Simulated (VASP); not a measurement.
# A few sheets of TiTe2: what the settings do to the work function, part 4 of 5

How far does the level below the vacuum of a few sheets of TiTe2 depend on the numerical settings, and how far on the functional?

VASP 6.6.1, plane waves and PAW; the level of theory is named at each step.

So far, highest filled level below the vacuum (eV): 5.23 in steps 2, 3 and 11.

**12. A lower cutoff, ENCUT 280**

Level of this step: LDA, no spin polarisation; plane waves and PAW (Te, Ti) (VASP).

Contents of INCAR:

```
SYSTEM = TiTe2
PREC = Normal
ENCUT = 280
EDIFF = 1E-06
NELM = 120
ISMEAR = 0
SIGMA = 0.05
LREAL = .FALSE.
ALGO = Normal
GGA = CA
NBANDS = 22
LASPH = .TRUE.
LORBIT = 11
LWAVE = .FALSE.
LCHARG = .FALSE.
KPAR = 4
IDIPOL = 3
LDIPOL = .TRUE.
DIPOL = 0.5 0.5 0.5
LVHAR = .TRUE.
LVACPOTAV = .TRUE.
```

Contents of POSCAR:

```
TiTe2
1.0
    3.7770000000      0.0000000000      0.0000000000
   -1.8885000000      3.2709779500      0.0000000000
    0.0000000000      0.0000000000     24.9133488000
Te Ti
4 2
Direct
    0.6666666670      0.3333333330      0.6989565690
    0.3333333330      0.6666666670      0.5618674600
    0.6666666670      0.3333333330      0.4381325400
    0.3333333330      0.6666666670      0.3010434310
    0.0000000000      0.0000000000      0.6304120140
    0.0000000000      0.0000000000      0.3695879860
```

Contents of KPOINTS:

```
Automatic mesh
0
Gamma
9 9 1
0 0 0
```

PAW data sets: Te and Ti (PBE family, release 64).

Launch:

```
mpirun -np 4 vasp_std
```

The program printed:

```text
[... set-up lines as in an earlier step ...]
 entering main loop
       N       E                     dE             d eps       ncg     rms          rms(c)
DAV:   1     0.163896761775E+03    0.16390E+03   -0.74499E+03   528   0.680E+02
DAV:   2    -0.198353624859E+02   -0.18373E+03   -0.17801E+03   698   0.184E+02
DAV:   3    -0.400890064097E+02   -0.20254E+02   -0.19406E+02   732   0.636E+01
DAV:   4    -0.410074187238E+02   -0.91841E+00   -0.90939E+00   768   0.151E+01
[...]
DAV:  24    -0.362093161475E+02   -0.14752E-05   -0.31505E-07   264   0.359E-03    0.368E-03
DAV:  25    -0.362093210412E+02   -0.48937E-05   -0.99736E-07   340   0.319E-03    0.170E-03
DAV:  26    -0.362093212626E+02   -0.22141E-06   -0.12328E-07   264   0.217E-03
 [... a notice as in an earlier step ...]

   1 F= -.36209321E+02 E0= -.36206431E+02  d E =-.577969E-02
```

It took 5.2 s on 4 MPI ranks of Intel Xeon 6975P-C (Granite Rapids), shared host; peak memory 0.65 GiB.

Parts of OUTCAR (step 12):

```text
  Total       -4.5918314     -4.5918314     -2.6162961      0.0000000      0.0000000      0.0000000
  in kB      -23.9023062    -23.9023062    -13.6188604      0.0000000      0.0000000      0.0000000
  external PRESSURE =     -20.4744909 kB  Pullay stress =       0.0000000 kB

 POSITION                                       TOTAL-FORCE (eV/Angst)
 -----------------------------------------------------------------------------------
      1.88850      1.09033     17.41335        -0.000000      0.000000     -0.259078
     -0.00000      2.18065     13.99800         0.000000      0.000000      0.282308
      1.88850      1.09033     10.91535        -0.000000     -0.000000     -0.282308
     -0.00000      2.18065      7.50000         0.000000     -0.000000      0.259078
      0.00000      0.00000     15.70567        -0.000000      0.000000     -0.137937
      0.00000      0.00000      9.20767        -0.000000      0.000000      0.137937
 -----------------------------------------------------------------------------------
    total drift:                               -0.000000     -0.000000      0.000000

  FREE ENERGIE OF THE ION-ELECTRON SYSTEM (eV)
  ---------------------------------------------------
  free  energy   TOTEN  =       -36.2093212626 eV

  energy  without entropy=      -36.2035415761  energy(sigma->0) =      -36.20643142

[... 1 part as in an earlier step ...]

[... 2 further parts left out ...]
[key lines of the parts left out:]
E-fermi :   0.2516
```

Numbers from this step:

```
Fermi energy                               : 0.2516 eV
vacuum levels                              : 5.483, 5.483 eV
work functions of the upper and lower face : 5.231, 5.231 eV
highest filled level below the vacuum      : 5.231 eV
```

Against the base run its depth below the vacuum changes by -0.00 eV and the energy by -0.1 meV an atom.

**13. Another smearing width, SIGMA 0.02**

The width trades sharpness at the Fermi level against the mesh needed.

Edit INCAR of step 12 so:

```diff
@@ -2,3 +2,3 @@
 PREC = Normal
-ENCUT = 280
+ENCUT = 350
 EDIFF = 1E-06
@@ -6,3 +6,3 @@
 ISMEAR = 0
-SIGMA = 0.05
+SIGMA = 0.02
 LREAL = .FALSE.
```

POSCAR is that of step 12.

KPOINTS is that of step 12.

Launch:

```
mpirun -np 4 vasp_std
```

The program printed:

```text
[... set-up lines as in an earlier step ...]
 entering main loop
       N       E                     dE             d eps       ncg     rms          rms(c)
DAV:   1     0.179148659121E+03    0.17915E+03   -0.83887E+03   528   0.809E+02
DAV:   2    -0.162048424118E+02   -0.19535E+03   -0.18646E+03   696   0.190E+02
DAV:   3    -0.399101720050E+02   -0.23705E+02   -0.22491E+02   716   0.701E+01
DAV:   4    -0.410048417268E+02   -0.10947E+01   -0.10836E+01   760   0.165E+01
[...]
DAV:  24    -0.362060536859E+02   -0.35294E-05   -0.57483E-07   290   0.618E-03    0.147E-03
DAV:  25    -0.362060553585E+02   -0.16726E-05   -0.62119E-07   278   0.258E-03    0.198E-03
DAV:  26    -0.362060555699E+02   -0.21134E-06   -0.76147E-08   264   0.167E-03
 [... a notice as in an earlier step ...]

   1 F= -.36206056E+02 E0= -.36205456E+02  d E =-.119981E-02
```

Elapsed: 7.4 s, on 4 MPI ranks; peak memory 0.74 GiB; 26 s of CPU time.

OUTCAR, selected parts (step 13):

```text
  Total       -4.5873971     -4.5873971     -2.6619112      0.0000000      0.0000000      0.0000000
  in kB      -23.8792242    -23.8792242    -13.8563049      0.0000000      0.0000000      0.0000000
  external PRESSURE =     -20.5382511 kB  Pullay stress =       0.0000000 kB

 POSITION                                       TOTAL-FORCE (eV/Angst)
 -----------------------------------------------------------------------------------
      1.88850      1.09033     17.41335         0.000000     -0.000000     -0.260651
     -0.00000      2.18065     13.99800         0.000000     -0.000000      0.289251
      1.88850      1.09033     10.91535        -0.000000      0.000000     -0.289251
     -0.00000      2.18065      7.50000        -0.000000      0.000000      0.260651
      0.00000      0.00000     15.70567         0.000000      0.000000     -0.147299
      0.00000      0.00000      9.20767         0.000000     -0.000000      0.147299
 -----------------------------------------------------------------------------------
    total drift:                                0.000000     -0.000000      0.000000

  FREE ENERGIE OF THE ION-ELECTRON SYSTEM (eV)
  ---------------------------------------------------
  free  energy   TOTEN  =       -36.2060555699 eV

  energy  without entropy=      -36.2048557560  energy(sigma->0) =      -36.20545566

[... 2 parts as in an earlier step ...]

[... 1 further part left out ...]
[key lines of the parts left out:]
E-fermi :   0.2478
```

Numbers from this step:

| Item | Value |
| --- | --- |
| Fermi energy | 0.2478 eV |
| vacuum levels | 5.484, 5.484 eV |
| work functions of the upper and lower face | 5.236, 5.236 eV |
| highest filled level below the vacuum | 5.236 eV |

Against the base run its depth below the vacuum changes by +0.00 eV and the energy by +0.1 meV an atom.

**14. Another smearing width, SIGMA 0.4**

Edit INCAR of step 13 so:

```diff
@@ -6,3 +6,3 @@
 ISMEAR = 0
-SIGMA = 0.02
+SIGMA = 0.4
 LREAL = .FALSE.
```

POSCAR is that of step 13.

KPOINTS is that of step 13.

Launch:

```
mpirun -np 4 vasp_std
```

The program printed:

```text
[... set-up lines as in an earlier step ...]
 entering main loop
       N       E                     dE             d eps       ncg     rms          rms(c)
DAV:   1     0.178927469364E+03    0.17893E+03   -0.83887E+03   528   0.809E+02
DAV:   2    -0.163414862661E+02   -0.19527E+03   -0.18678E+03   696   0.190E+02
DAV:   3    -0.399444724893E+02   -0.23603E+02   -0.22483E+02   716   0.701E+01
DAV:   4    -0.410303241111E+02   -0.10859E+01   -0.10764E+01   760   0.165E+01
[...]
DAV:  23    -0.363244550405E+02   -0.29642E-05   -0.19312E-07   264   0.334E-03    0.503E-03
DAV:  24    -0.363244572766E+02   -0.22361E-05   -0.19420E-07   304   0.277E-03    0.358E-03
DAV:  25    -0.363244582104E+02   -0.93381E-06   -0.59772E-08   264   0.157E-03
 [... a notice as in an earlier step ...]

   1 F= -.36324458E+02 E0= -.36201067E+02  d E =-.246783E+00
```

Run time: 7.4 s. Hardware: 4 MPI ranks; peak memory 0.73 GiB; 26 s of CPU time.

From OUTCAR (step 14):

```text
  Total       -4.4145740     -4.4145740     -2.7030336      0.0000000      0.0000000      0.0000000
  in kB      -22.9796109    -22.9796109    -14.0703633      0.0000000      0.0000000      0.0000000
  external PRESSURE =     -20.0098617 kB  Pullay stress =       0.0000000 kB

 POSITION                                       TOTAL-FORCE (eV/Angst)
 -----------------------------------------------------------------------------------
      1.88850      1.09033     17.41335        -0.000000      0.000000     -0.302305
     -0.00000      2.18065     13.99800         0.000000     -0.000000      0.244992
      1.88850      1.09033     10.91535        -0.000000      0.000000     -0.244992
     -0.00000      2.18065      7.50000         0.000000     -0.000000      0.302305
      0.00000      0.00000     15.70567         0.000000     -0.000000     -0.068586
      0.00000      0.00000      9.20767        -0.000000      0.000000      0.068586
 -----------------------------------------------------------------------------------
    total drift:                                0.000000     -0.000000      0.000000

  FREE ENERGIE OF THE ION-ELECTRON SYSTEM (eV)
  ---------------------------------------------------
  free  energy   TOTEN  =       -36.3244582104 eV

  energy  without entropy=      -36.0776754224  energy(sigma->0) =      -36.20106682

[... 2 parts as in an earlier step ...]

[... 1 further part left out ...]
[key lines of the parts left out:]
E-fermi :   0.2532
```

Numbers from this step:

```yaml
electronic_cycles: 25
free_energy_toten: -36.32 eV
energy_at_zero_smearing: -36.20 eV
fermi_energy: 0.2532 eV
vacuum_levels: 5.465, 5.465 eV
work_functions_of_the_upper_and_lower_face: 5.212, 5.212 eV
highest_filled_level_below_the_vacuum: 5.212 eV
```

Against the base run its depth below the vacuum changes by -0.02 eV and the energy by +0.8 meV an atom.

**15. Another level, functional PBE, disp none**

This step: PBE, no spin polarisation; plane waves and PAW (Te, Ti) (VASP 6.6.1).

Beside the numerical settings stands the choice of exchange and correlation.

Edit INCAR of step 14 so:

```diff
@@ -6,6 +6,6 @@
 ISMEAR = 0
-SIGMA = 0.4
+SIGMA = 0.05
 LREAL = .FALSE.
 ALGO = Normal
-GGA = CA
+GGA = PE
 NBANDS = 22
```

POSCAR is that of step 14.

KPOINTS is that of step 14.

Launch:

```
mpirun -np 4 vasp_std
```

The program printed:

```text
[banner, memory and clock lines left out]
running    4 mpi-ranks, on    1 nodes
 distrk:  each k-point on    1 cores,    4 groups
 distr:  one band on    1 cores,    1 groups

 POSCAR found type information on POSCAR TeTi
 POSCAR found :  2 types and       6 ions
 LDA part: xc-table for (Slater+PW92), standard interpolation
 POSCAR, INCAR and KPOINTS ok, starting setup
 FFT: planning ... GRIDC
 FFT: planning ... GRID_SOFT
 FFT: planning ... GRID
 WAVECAR not read
 entering main loop
       N       E                     dE             d eps       ncg     rms          rms(c)
DAV:   1     0.181789489964E+03    0.18179E+03   -0.83688E+03   528   0.809E+02
DAV:   2    -0.130039702526E+02   -0.19479E+03   -0.18681E+03   720   0.188E+02
DAV:   3    -0.357552914693E+02   -0.22751E+02   -0.21591E+02   694   0.689E+01
DAV:   4    -0.368266144761E+02   -0.10713E+01   -0.10609E+01   766   0.164E+01
DAV:   5    -0.368489466675E+02   -0.22332E-01   -0.22315E-01   716   0.271E+00    0.190E+01
DAV:   6    -0.366917375288E+02    0.15721E+00   -0.60694E+01   684   0.406E+01    0.187E+01
DAV:   7    -0.339785905476E+02    0.27131E+01   -0.72727E+01   744   0.599E+01    0.122E+01
DAV:   8    -0.330429481992E+02    0.93564E+00   -0.34774E+00   572   0.967E+00    0.684E+00
DAV:   9    -0.321786104550E+02    0.86434E+00   -0.32470E+00   710   0.107E+01    0.207E+00
DAV:  10    -0.321712381490E+02    0.73723E-02   -0.55899E-02   632   0.136E+00    0.144E+00
DAV:  11    -0.321631082535E+02    0.81299E-02   -0.31276E-02   688   0.118E+00    0.678E-01
DAV:  12    -0.321626862411E+02    0.42201E-03   -0.27789E-03   636   0.251E-01    0.249E-01
DAV:  13    -0.321622900206E+02    0.39622E-03   -0.12463E-03   694   0.239E-01    0.141E-01
DAV:  14    -0.321621279343E+02    0.16209E-03   -0.27804E-04   576   0.765E-02    0.819E-02
DAV:  15    -0.321620669271E+02    0.61007E-04   -0.20066E-04   596   0.574E-02    0.475E-02
DAV:  16    -0.321620998648E+02   -0.32938E-04   -0.23050E-05   676   0.237E-02    0.308E-02
DAV:  17    -0.321621581181E+02   -0.58253E-04   -0.26427E-05   540   0.191E-02    0.240E-02
DAV:  18    -0.321621883367E+02   -0.30219E-04   -0.13317E-05   546   0.112E-02    0.218E-02
DAV:  19    -0.321622276981E+02   -0.39361E-04   -0.77399E-06   546   0.110E-02    0.101E-02
DAV:  20    -0.321622479320E+02   -0.20234E-04   -0.28593E-06   464   0.112E-02    0.102E-02
DAV:  21    -0.321622778764E+02   -0.29944E-04   -0.11927E-06   366   0.412E-03    0.921E-03
DAV:  22    -0.321622807288E+02   -0.28523E-05   -0.18845E-07   282   0.197E-03    0.765E-03
DAV:  23    -0.321622852101E+02   -0.44813E-05   -0.40587E-07   304   0.412E-03    0.458E-03
DAV:  24    -0.321622890414E+02   -0.38314E-05   -0.84988E-07   340   0.334E-03    0.161E-03
DAV:  25    -0.321622894565E+02   -0.41502E-06   -0.87168E-08   264   0.219E-03
 [... a notice as in an earlier step ...]

   1 F= -.32162289E+02 E0= -.32159279E+02  d E =-.602100E-02
```

Wall time 9.8 s (4 MPI ranks); peak memory 0.85 GiB.

OUTCAR, selected parts (step 15):

```text
   NELECT =      32.0000    total number of electrons

 E-fermi :   0.5388

 k-point     1 :       0.0000    0.0000    0.0000
  band No.  band energies     occupation
    ...
      8      -1.0560      2.00000
      9      -1.0560      2.00000
     10      -1.0190      2.00000
     11      -1.0190      2.00000
     12       0.1199      2.00000
     13       0.9247      0.00000
     14       0.9247      0.00000
     15       0.9301      0.00000
     16       0.9301      0.00000
     17       1.0226      0.00000
    ...

  Total       -0.1832843     -0.1832843      1.3505117      0.0000000      0.0000000      0.0000000
  in kB       -0.9540677     -0.9540677      7.0299498      0.0000000      0.0000000      0.0000000
  external PRESSURE =       1.7072715 kB  Pullay stress =       0.0000000 kB

 POSITION                                       TOTAL-FORCE (eV/Angst)
 -----------------------------------------------------------------------------------
      1.88850      1.09033     17.41335        -0.000000      0.000000      0.208582
     -0.00000      2.18065     13.99800        -0.000000      0.000000      0.031297
      1.88850      1.09033     10.91535         0.000000     -0.000000     -0.031297
     -0.00000      2.18065      7.50000         0.000000     -0.000000     -0.208582
      0.00000      0.00000     15.70567         0.000000      0.000000     -0.123180
      0.00000      0.00000      9.20767         0.000000     -0.000000      0.123180
 -----------------------------------------------------------------------------------
    total drift:                                0.000000     -0.000000      0.000000

  FREE ENERGIE OF THE ION-ELECTRON SYSTEM (eV)
  ---------------------------------------------------
  free  energy   TOTEN  =       -32.1622894565 eV

  energy  without entropy=      -32.1562684556  energy(sigma->0) =      -32.15927896

 vacuum level on the upper side and lower side of the slab         5.489         5.489

[... 9 parts as in an earlier step ...]

[... 9 further parts left out ...]
```

Numbers from this step:

```
free energy (TOTEN)                        : -32.16 eV
energy at zero smearing                    : -32.16 eV
Fermi energy                               : 0.5388 eV
vacuum levels                              : 5.489, 5.489 eV
work functions of the upper and lower face : 4.950, 4.950 eV
highest filled level below the vacuum      : 4.950 eV
```

Force by atom:

```csv
atom,x (eV/Å),y (eV/Å),z (eV/Å),size
Te1,0.000,0.000,0.209,0.209
Te2,0.000,0.000,0.031,0.031
Te3,0.000,0.000,-0.031,0.031
Te4,0.000,0.000,-0.209,0.209
Ti5,0.000,0.000,-0.123,0.123
Ti6,0.000,0.000,0.123,0.123
```

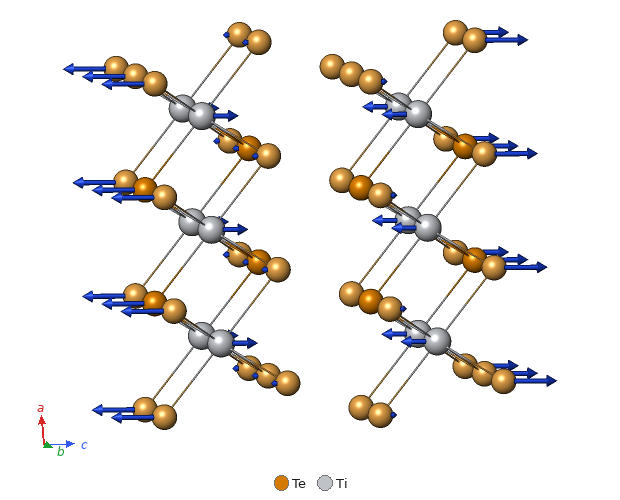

Force as arrows, the longest 0.209 eV/Å. 2×1×1 cells are drawn. Some periodic images of atoms are drawn too.

Against the base run its depth below the vacuum changes by -0.28 eV.

**16. Another level, functional PBEsol, disp none**

This step: PBEsol, no spin polarisation; plane waves and PAW (Te, Ti) (VASP 6.6.1).

Edit INCAR of step 15 so:

```diff
@@ -9,3 +9,3 @@
 ALGO = Normal
-GGA = PE
+GGA = PS
 NBANDS = 22
```

POSCAR is that of step 15.

KPOINTS is that of step 15.

Launch:

```
mpirun -np 4 vasp_std
```

The program printed:

```text
[banner, memory and clock lines left out]
running    4 mpi-ranks, on    1 nodes
[...]
[... a notice as in an earlier step ...]

 LDA part: xc-table for (Slater+PW92), standard interpolation
 POSCAR, INCAR and KPOINTS ok, starting setup
[...]
entering main loop
       N       E                     dE             d eps       ncg     rms          rms(c)
DAV:   1     0.180549594689E+03    0.18055E+03   -0.83696E+03   528   0.809E+02
DAV:   2    -0.160318459690E+02   -0.19658E+03   -0.18930E+03   730   0.189E+02
DAV:   3    -0.385378595602E+02   -0.22506E+02   -0.21363E+02   706   0.689E+01
DAV:   4    -0.395815889650E+02   -0.10437E+01   -0.10336E+01   752   0.163E+01
[...]
DAV:  23    -0.346677570015E+02   -0.10072E-04   -0.75099E-07   368   0.287E-03    0.297E-03
DAV:  24    -0.346677581644E+02   -0.11629E-05   -0.59056E-08   264   0.945E-04    0.201E-03
DAV:  25    -0.346677590792E+02   -0.91478E-06   -0.57527E-08   264   0.121E-03
 [... a notice as in an earlier step ...]

   1 F= -.34667759E+02 E0= -.34664832E+02  d E =-.585450E-02
```

It took 9.8 s on 4 MPI ranks; peak memory 0.84 GiB.

OUTCAR, selected parts (step 16):

```text
  Total       -3.1962090     -3.1962090     -1.1188418      0.0000000      0.0000000      0.0000000
  in kB      -16.6375374    -16.6375374     -5.8240159      0.0000000      0.0000000      0.0000000
  external PRESSURE =     -13.0330302 kB  Pullay stress =       0.0000000 kB

 POSITION                                       TOTAL-FORCE (eV/Angst)
 -----------------------------------------------------------------------------------
      1.88850      1.09033     17.41335        -0.000000      0.000000     -0.072597
     -0.00000      2.18065     13.99800         0.000000      0.000000      0.151098
      1.88850      1.09033     10.91535        -0.000000     -0.000000     -0.151098
     -0.00000      2.18065      7.50000         0.000000     -0.000000      0.072597
      0.00000      0.00000     15.70567        -0.000000      0.000000     -0.130798
      0.00000      0.00000      9.20767        -0.000000      0.000000      0.130798
 -----------------------------------------------------------------------------------
    total drift:                                0.000000     -0.000000      0.000000

  FREE ENERGIE OF THE ION-ELECTRON SYSTEM (eV)
  ---------------------------------------------------
  free  energy   TOTEN  =       -34.6677590792 eV

  energy  without entropy=      -34.6619045820  energy(sigma->0) =      -34.66483183

[... 2 parts as in an earlier step ...]

[... 1 further part left out ...]
[key lines of the parts left out:]
E-fermi :   0.4326
```

The PAW data sets were made with PBE, which is usual practice but a small mismatch for other functionals.

Against the base run its depth below the vacuum changes by -0.21 eV.

[end of part 4 of 5]

[Lines on the potential files, build, host, timing and source positions are cut from VASP's logs without a mark.]

[Logs are printed without paths, hosts, clocks, repeated set-up lines and the standing remarks that a program may print on its own settings, such as how far it seeks lower states.]

[Hosts, paths, dates, database ids (printed as entryN), source tags and the programs' standing remarks are cut or masked in the printed files.]

[Runs that stopped without an error message from VASP are left out.]

[In band tables of VASP the shares of atoms and orbitals are scaled to a sum of 1 inside the atoms' spheres.]
